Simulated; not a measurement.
## Energy of InP along a strain of the cell

System: InP (4 atoms in the cell).
Method: DFT PBE, scalar-relativistic, plane waves, PAW, PAW set soft_1, no spin polarisation.

The 5 runs differ only in the geometry, by a strain of the cell at fixed fractional positions. Against run 3, the strain is εzz = η. The structure derives from a Materials Project entry.

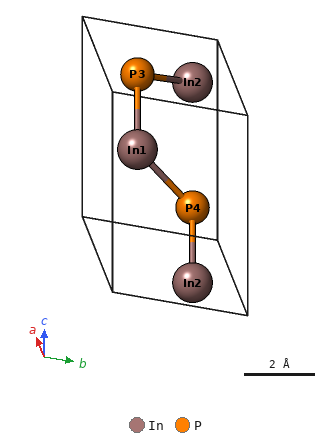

Figure 1. The structure of run 3 (ball-and-stick view of the cell of the calculation, seen at an oblique angle; atoms are numbered from 1 in the order of the input).

**Input of run 3**
```yaml
crystal:
  lattice:
    - [4.1025, 0.0, 0.0]
    - [-2.05125, 3.552869219, 0.0]
    - [0.0, 0.0, 6.9024212225]
  atoms:
    - { symbol: In, position: [0.6666666667, 0.3333333333, 0.5000998319] }
    - { symbol: In, position: [0.3333333333, 0.6666666667, 9.98319e-05] }
    - { symbol: P, position: [0.6666666667, 0.3333333333, 0.8749011681] }
    - { symbol: P, position: [0.3333333333, 0.6666666667, 0.3749011681] }
basis:
  ecutwfc: 420
kpoints:
  mp_grid: { grid: [9, 9, 6] }
hamiltonian:
  xc: pbe
  pseudopotentials: { kind: paw, paw: { folder: soft_1 } }
scf:
  occupations: { method: gaussian, width: 0.05 }
output:
  forces: true
  stress: true
  eigenvalues: true
```

Command:
```bash
dft run input.yaml --threads 1 --pin off --max-ram 2048MiB --backend cpu --events-out ev --progress --plain --runs-dir out
```

Run 4 differs from it as follows:
```diff
-    - [0.0, 0.0, 6.9024212225]
+    - [0.0, 0.0, 7.075]
```

**Results, with one run withheld**

| run | strain parameter η (%) | free energy per atom, from the lowest run given (meV) | pressure (GPa) | gap on the mesh (eV) |
| --- | --- | --- | --- | --- |
| 1 | −5.0000 | 43.97 | 7.75 | 1.12 |
| 2 | −2.4994 | 12.22 | 5.36 | 0.93 |
| 3 | 0.0000 | 0.00 | 3.44 | 0.72 |
| 4 | 2.5003 | ? | ? | ? |
| 5 | 4.9994 | 17.48 | 0.64 | 0.34 |

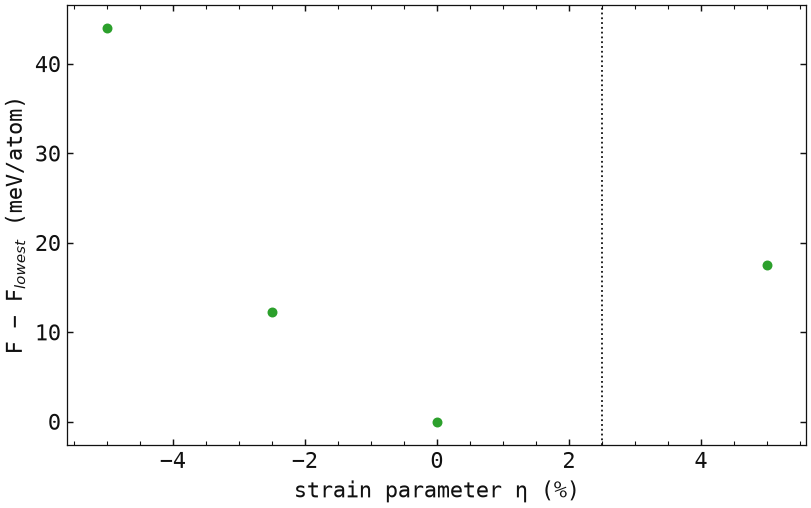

Figure 2. Free energy per atom of the runs given; the dotted line marks run 4.

Fit the runs given and predict run 4.

A quadratic polynomial in the coordinate, fitted to the 4 runs given, misses them by at most 1.21 meV per atom. With x = η + 0.6250, it reads F = 1.2027 − 4.1622 x + 1.2594 x² (meV per atom). At run 4 it gives 0.50 meV per atom, and the run itself gives 2.93. The fit has its minimum at η = 1.0275 %. So low a polynomial doesn't follow these energies more closely. The gap on the mesh goes, without turning, from 1.12 eV in run 1 to 0.34 eV in run 5; run 4 has 0.52 eV. These are gaps of this functional on this mesh, which can miss the band edges; they aren't the measured gap.

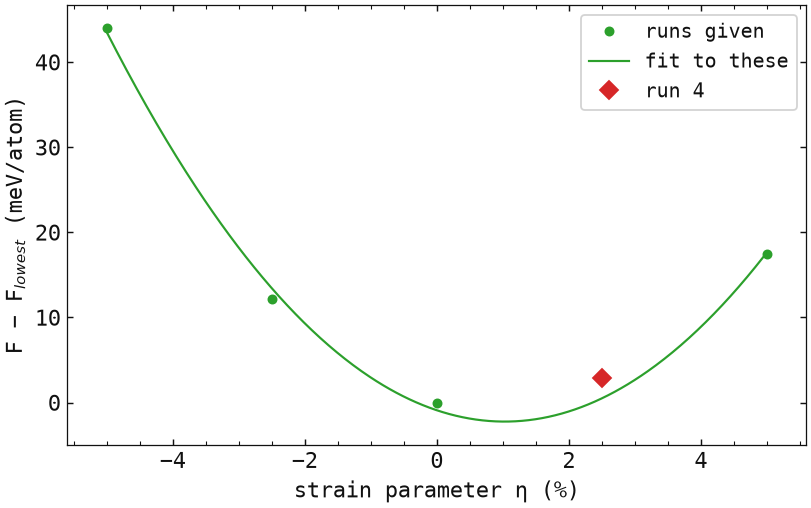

Figure 3. The fit and the withheld run.

**Output, shortened to warnings, some set-up lines, iterations and results (run 4)**
```
Basis set: ecut = 420 eV, 2027 PW (Γ), exchange–correlation on 60×60×96 points (8 copies of the dense FFT grid, shifted against one another)
Symmetry: 12 space group operations
k-points: 48 of 486 (time reversal used)
Initial density: superposition of atomic densities (chi_scale 0.1, normalization cell, long waves kept (reshape's long-wave potential 0.00 eV rms))
[...]
SCF iter   1: F=—  HF=-12708.499485 eV  |F-HF|=—  |Δ(HF+E_count)|=         —  Δρ=3.42e-2  dr2=1.78e0  ethr=3.10e-3  ⟨swp⟩=7.2  Hψ=5916  notcnv=0
SCF iter   2: F=—  HF=-12708.088016 eV  |F-HF|=—  |Δ(HF+E_count)|=   4.11e-1  Δρ=1.82e-2  dr2=3.59e-1  ethr=3.10e-3  ⟨swp⟩=2.3  Hψ=1829  notcnv=0
SCF iter   3: F=—  HF=-12708.040625 eV  |F-HF|=—  |Δ(HF+E_count)|=   4.74e-2  Δρ=4.33e-3  dr2=2.33e-2  ethr=9.96e-4  ⟨swp⟩=2.1  Hψ=1481  notcnv=0
SCF iter   4: F=—  HF=-12708.045502 eV  |F-HF|=—  |Δ(HF+E_count)|=   4.88e-3  Δρ=9.47e-4  dr2=1.67e-3  ethr=6.47e-5  ⟨swp⟩=2.6  Hψ=1924  notcnv=0
SCF iter   5: F=—  HF=-12708.046981 eV  |F-HF|=—  |Δ(HF+E_count)|=   1.48e-3  Δρ=4.25e-4  dr2=2.02e-4  ethr=4.65e-6  ⟨swp⟩=2.1  Hψ=1879  notcnv=0
SCF iter   6: F=—  HF=-12708.047345 eV  |F-HF|=—  |Δ(HF+E_count)|=   3.64e-4  Δρ=5.50e-5  dr2=3.61e-6  ethr=5.61e-7  ⟨swp⟩=3.0  Hψ=2104  notcnv=0
SCF iter   7: F=—  HF=-12708.047401 eV  |F-HF|=—  |Δ(HF+E_count)|=   5.66e-5  Δρ=1.14e-5  dr2=1.98e-7  ethr=1.00e-8  ⟨swp⟩=2.8  Hψ=1657  notcnv=0
SCF iter   8: F=-12708.047402 eV  HF=-12708.047402 eV  |F-HF|=2.11e-8  |Δ(HF+E_count)|=   7.13e-7  Δρ=2.65e-6  dr2=1.04e-8  ethr=2.78e-10  ⟨swp⟩=8.1  Hψ=5140  notcnv=0
SCF 1 converged in 8 iterations: F = -12708.047402 eV  dr2 = 1.04e-8
SCF converged after 8 iterations
Free energy (F): -12708.047402 eV
Harris-Foulkes:  -12708.047402 eV  (|F-HF|=2.11e-8)
Internal energy: -12708.047402 eV  (E = F + TS)
E sigma→0 (E₀):  -12708.047402 eV
Fermi energy:    7.075730 eV
--- Per-component energies (eV) ---
  E_band       = -111.975802
  E_kinetic    = 574.241218
  E_local      = -2697.490139  (includes V_loc(G=0)·N_el)
  E_nonlocal   = 719.252122
  E_hartree    = 1081.915156
  E_xc         = -430.413822
  E_vxc        = -299.266053  (∫ρ·V_xc dr)
  E_paw        = -9536.909187  (= ΣΔE_a)
  E_vpaw       = -572.545235  (= ΣTr[D̂ρ^β])
  E_aug_tail   = 0.000296  (compensation charges beyond the density's cutoff)
  E_ewald      = -2418.643047
  E_smearing   = -0.000000  (= −TS)
  E_closure    = -0.000000  (closes the sum)
  Σ components = -12708.047402   (vs F -12708.047402, Δ=0.00e0)
--- Forces (eV/Å), atoms counted from 1 ---
  atom   1  In    -0.00000000     0.00000000     0.37936212
  atom   2  In     0.00000000    -0.00000000     0.37936212
  atom   3  P     -0.00000000     0.00000000    -0.37937334
  atom   4  P      0.00000000    -0.00000000    -0.37937334
  max |Σ_I F_I| component: 2.24e-5 eV/Å
--- Stress (GPa, compression-positive) ---
        4.013118       0.000000       0.000000
        0.000000       4.013118       0.000000
       -0.000000       0.000000      -2.361665
  P = ⅓ Tr σ = 1.8882 GPa (18.882 kbar)
```

Timing: 5 timed runs behind this (PBE single point; inputs of 4 atoms) took 17 to 19 s of wall time each (median 18 s), on one thread of Arm Neoverse N1. The hosts were shared with other jobs. The program was a development build.
